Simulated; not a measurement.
**Single-point calculation, with input and output: Au**

- system: Au (Cmcm, 2 atoms in the cell)
- method: DFT PBE, scalar-relativistic, plane waves, PAW; levels and slopes on a dense k mesh at the converged density, no spin polarisation

The structure derives from a Materials Project entry.

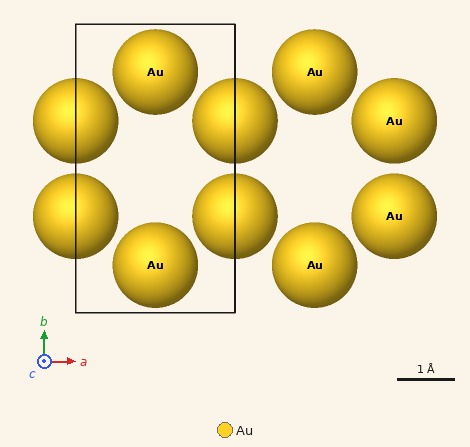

*The input geometry (spheres-only view of the cell 2 times as large as that of the calculation, set on its symmetry axes, repeated 2 × 1 × 1, along the c axis).*

**Input file**
```yaml
crystal:
  lattice:
    - [1.41130996, -2.55593302, 0.0]
    - [1.41130996, 2.55593302, 0.0]
    - [0.0, 0.0, 4.89316961]
  atoms:
    - { symbol: Au, position: [0.66532797, 0.33467203, 0.75] }
    - { symbol: Au, position: [0.33467203, 0.66532797, 0.25] }
basis:
  ecutwfc: 420
kpoints:
  mp_grid: { grid: [16, 16, 8] }
hamiltonian:
  xc: pbe
scf:
  occupations: { method: gaussian, width: 0.05 }
output:
  forces: true
  eigenvalues: true
  eigenstates:
    nscf_kmesh: { grid: [24, 24, 12] }
    top_band: c6
    de_dk: true
    localisation: false
  stress: true
checkpoint:
  write: ck
  compress: false
  write_wavefunctions: false
  write_every: 100000
```

Run on 1 thread of Arm Neoverse V2, 24 GiB of memory available, shared host.

Launch command:
```bash
dft run input.yaml --threads 1 --pin off --max-ram 3072MiB --backend cpu --events-out ev --progress --plain --runs-dir out
```

**What the program printed**
```
Engine: dft, aarch64-unknown-linux-gnu
Pseudopotentials: kind: paw
Pseudopotential: Au, paw, valence charge 19, recommended cutoff 420 eV (normal), Au.paw
Functional definition: PBE
  parameter kappa = 0.804
  parameter beta = 0.06672455060314922
  exchange = pbe_x(kappa = kappa, mu = beta*pi^2/3)
  correlation = pbe_c(beta = beta)
Crystal: 2 atoms, lattice volume = 35.301 Å³
Basis set: ecut = 420 eV, 693 PW (Γ), exchange–correlation on 40×40×72 points (8 copies of the dense FFT grid, shifted against one another)
Bands: 23, of which v1, the nominal top of the filled ones, is band 19 counted from 1 (18 counted from 0)
Symmetry: 8 space group operations
Space group: Cmcm (ITA 63), of the structure as read, at distance tolerance 3.3e-5 Å
k-points: 365 of 2048
Non-local potential: Au, projectors of the file, l = 0: 3, l = 1: 2, l = 2: 2, l = 3: 1
PAW form: soft (Blöchl's): semilocal exchange-correlation on the pseudo side does not see the compensation charge
PAW one-centre angular grid: Au, 590 points (default); XC on 64 Gauss nodes
Initial density: superposition of atomic densities (neutral atoms: chi_scale 0, normalization atom), corrected by the library's trained network
Initial wavefunctions: pseudopotential atomic-orbital guess
Functional: x = pbe(κ = 0.804, μ = 0.2195149727645171), c = pbe(β = 0.06672455060314922)
SCF iter   1: F=—  HF=-26298.628438 eV  |F-HF|=—  |Δ(HF+E_count)|=         —  Δρ=2.08e-3  dr2=3.92e-4  ethr=1.77e-3  ⟨swp⟩=4.8  Hψ=31760  notcnv=0
preconditioner: auto → Kerker (q_TF=auto, 2.762 Å⁻¹)  [metal: Δε(μ)=0.004 eV  Ē_g=10.760 eV  σ=0.050 eV  W_gap=0.05  n_scr=10 (ndim 8)  ℏωp=29.3 eV  f_vac=0.000  D(μ)=0.60/eV (n_scr^D=2)]
SCF iter   2: F=—  HF=-26298.629903 eV  |F-HF|=—  |Δ(HF+E_count)|=   1.47e-3  Δρ=1.22e-3  dr2=1.43e-4  ethr=1.03e-6  ⟨swp⟩=2.7  Hψ=18622  notcnv=0
SCF iter   3: F=—  HF=-26298.630184 eV  |F-HF|=—  |Δ(HF+E_count)|=   2.81e-4  Δρ=8.90e-5  dr2=9.65e-7  ethr=3.77e-7  ⟨swp⟩=2.0  Hψ=12313  notcnv=0
SCF iter   4: F=—  HF=-26298.630183 eV  |F-HF|=—  |Δ(HF+E_count)|=   1.81e-6  Δρ=1.91e-5  dr2=6.87e-8  ethr=2.54e-9  ⟨swp⟩=2.2  Hψ=12101  notcnv=0
SCF iter   5: F=—  HF=-26298.630183 eV  |F-HF|=—  |Δ(HF+E_count)|=   3.11e-8  Δρ=4.37e-6  dr2=4.68e-9  ethr=1.81e-10  ⟨swp⟩=2.6  Hψ=12376  notcnv=0
SCF iter   6: F=—  HF=-26298.630183 eV  |F-HF|=—  |Δ(HF+E_count)|=   1.14e-9  Δρ=1.00e-6  dr2=2.70e-10  ethr=1.23e-11  ⟨swp⟩=2.2  Hψ=15203  notcnv=0
SCF iter   7: F=—  HF=-26298.630183 eV  |F-HF|=—  |Δ(HF+E_count)|=  8.73e-11  Δρ=3.20e-7  dr2=2.18e-11  ethr=1.00e-12  ⟨swp⟩=2.7  Hψ=15896  notcnv=0
SCF iter   8: F=-26298.630183 eV  HF=-26298.630183 eV  |F-HF|=3.64e-12  |Δ(HF+E_count)|=  1.82e-11  Δρ=6.61e-8  dr2=1.20e-12  ethr=1.00e-12  ⟨swp⟩=5.8  Hψ=35881  notcnv=0
SCF 1 converged in 8 iterations: F = -26298.630183 eV  dr2 = 1.20e-12
  greatest PAW one-centre occupation: 1.000 electrons in one spin orbital (limit 2), on the Au atom at site 1 (counted from 0), in its partial waves of l = 0
```

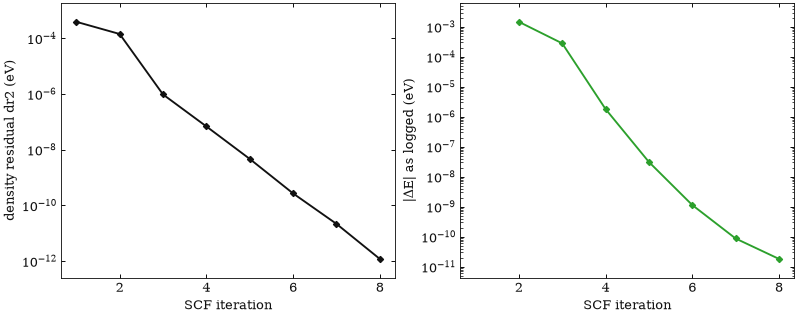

*Convergence of the self-consistent field: density residual dr2 and size of the energy change against the SCF iteration.*

The residual falls at every step.

```
NSCF: frozen V_eff on 1099 k-points
SCF converged after 8 iterations
Free energy (F): -26298.630183 eV
Harris-Foulkes:  -26298.630183 eV  (|F-HF|=3.64e-12)
Internal energy: -26298.629417 eV  (E = F + TS)
E sigma→0 (E₀):  -26298.629800 eV
Entropy (-TS):   -0.000766 eV (-0.383 meV/atom)
Fermi energy:    19.626457 eV
--- Per-component energies (eV) ---
  E_band       = -444.156483
  E_kinetic    = 1209.112545
  E_local      = -3516.905421  (includes V_loc(G=0)·N_el)
  E_nonlocal   = 148.616124
  E_hartree    = 1494.157903
  E_xc         = -455.767699
  E_vxc        = -550.130939  (∫ρ·V_xc dr)
  E_paw        = -19413.485493  (= ΣΔE_a)
  E_vpaw       = -723.167471  (= ΣTr[D̂ρ^β])
  E_aug_tail   = 0.002844  (compensation charges beyond the density's cutoff)
  E_ewald      = -5764.360221
  E_smearing   = -0.000766  (= −TS)
  E_closure    = -0.000000  (closes the sum)
  Σ components = -26298.630183   (vs F -26298.630183, Δ=0.00e0)
--- Forces (eV/Å), atoms counted from 1 ---
  atom   1  Au     0.00000000     0.01418988     0.00000000
  atom   2  Au     0.00000000    -0.01418988     0.00000000
  max |Σ_I F_I| component: 0.00e0 eV/Å
--- Stress (GPa, compression-positive) ---
        4.499097       0.000000       0.000000
        0.000000       2.806441       0.000000
        0.000000       0.000000       2.284914
  P = ⅓ Tr σ = 3.1968 GPa (31.968 kbar)
--- Band table (eV; the first three rows and the last of 365) ---
  k-point 0: bands = ["-85.6355", "-85.6276", "-37.1607", "-37.0265", "-37.0147", "-37.0041", "-36.9935", "-36.9911", "10.1825", "12.5567", "14.9316", "14.9878", "15.3228", "15.5662", "15.8183", "16.1966", "16.3614", "17.4926", "17.5634", "18.6287", "22.0896", "34.1911", "35.1557"]
  k-point 1: bands = ["-85.6352", "-85.6279", "-37.1544", "-37.0257", "-37.0139", "-37.0049", "-36.9999", "-36.9920", "10.3056", "12.5466", "14.9073", "14.9699", "15.2876", "15.5337", "15.7839", "16.2779", "16.4519", "17.4697", "17.5470", "17.8315", "23.1310", "33.8737", "35.3419"]
  k-point 2: bands = ["-85.6343", "-85.6287", "-37.1364", "-37.0232", "-37.0186", "-37.0108", "-37.0073", "-36.9946", "10.6611", "12.4827", "14.8537", "14.9421", "15.1977", "15.4827", "15.6964", "16.4593", "16.5771", "16.6679", "17.3917", "17.4870", "25.1649", "33.2643", "35.1204"]
  k-point 364: bands = ["-85.6249", "-85.6249", "-37.1695", "-37.1695", "-37.0491", "-37.0491", "-37.0432", "-37.0432", "12.9004", "12.9004", "13.9334", "13.9334", "16.5105", "16.5105", "17.3161", "17.3161", "17.9030", "17.9030", "19.9734", "19.9734", "23.1621", "23.1621", "32.3247"]
--- Fermi surface from the table of eigenstates, both spin states counted (twice the sheets' area in a run without spin) ---
  How far the three rows differ hints at the mesh's error and does not bound it.
  reading                E - E_F (eV)   area (Å⁻²)  resistivity times mean free path along x, y, z (Ω·m²), under one mean free path over the surface
  by tetrahedra                0.0657       36.075  8.0018e-16  8.5475e-16  8.9253e-16
  by the states' slopes        0.0490       35.525  8.3809e-16  8.4852e-16  8.9733e-16
  on every second point        0.0844       35.726  7.7839e-16  8.2805e-16  9.8673e-16
```

**Results in brief**

- outcome: converged
- space group (tolerance 0.01 Å): Cmcm (63)
- electrons treated: 38
- free energy: −26298.6302 eV
- Fermi energy: 19.626 eV
- pressure: 3.20 GPa
- largest force (length of the vector): 0.014 eV/Å
- wall time: 41 s
- peak memory: 0.66 GiB

**Notes**

Spin–orbit coupling is left out, which matters for Au.
